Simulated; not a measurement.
# B on the N site in Ge₃N₄: how the atoms around it move

B on the N site in Ge₃N₄, a crystal with space group P6₃/m: neutral, in a supercell of 56 atoms. The atoms were relaxed with PBEsol.

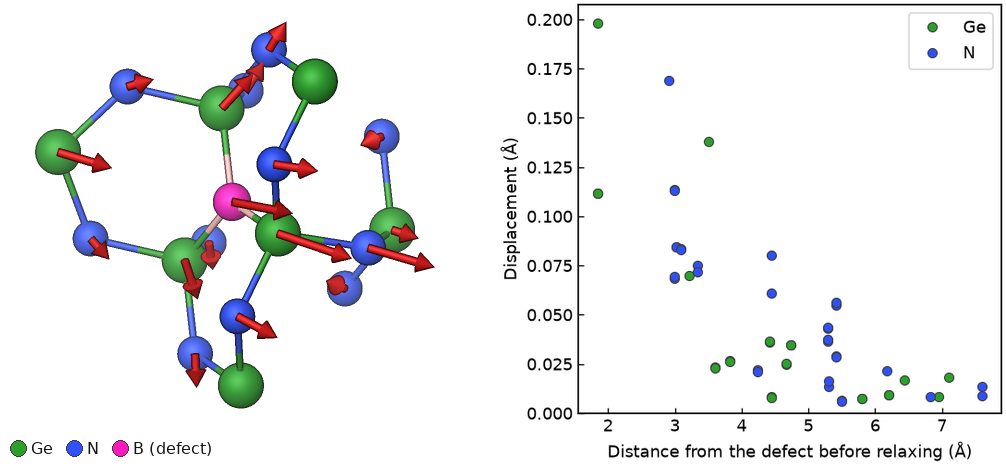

Left: the surroundings of the defect before relaxing, with arrows 8 times as long as the displacements. Right: how far each other atom moves.

The nearest neighbours of the B atom are three Ge. Their distance from it grows from 1.84 to 1.95 Å on average. B itself leaves the site's centre by 0.15 Å. The largest displacement of another atom is 0.20 Å; beyond 4.0 Å, half the shortest distance between a defect and its periodic image, no atom moves by more than 0.08 Å.

Run time: 36 s on 8 threads of Arm Neoverse V1, shared host (relaxation of atoms, PBEsol, Ge24BN31, 56 atoms, k-mesh 1×1×1, cutoff 420 eV).
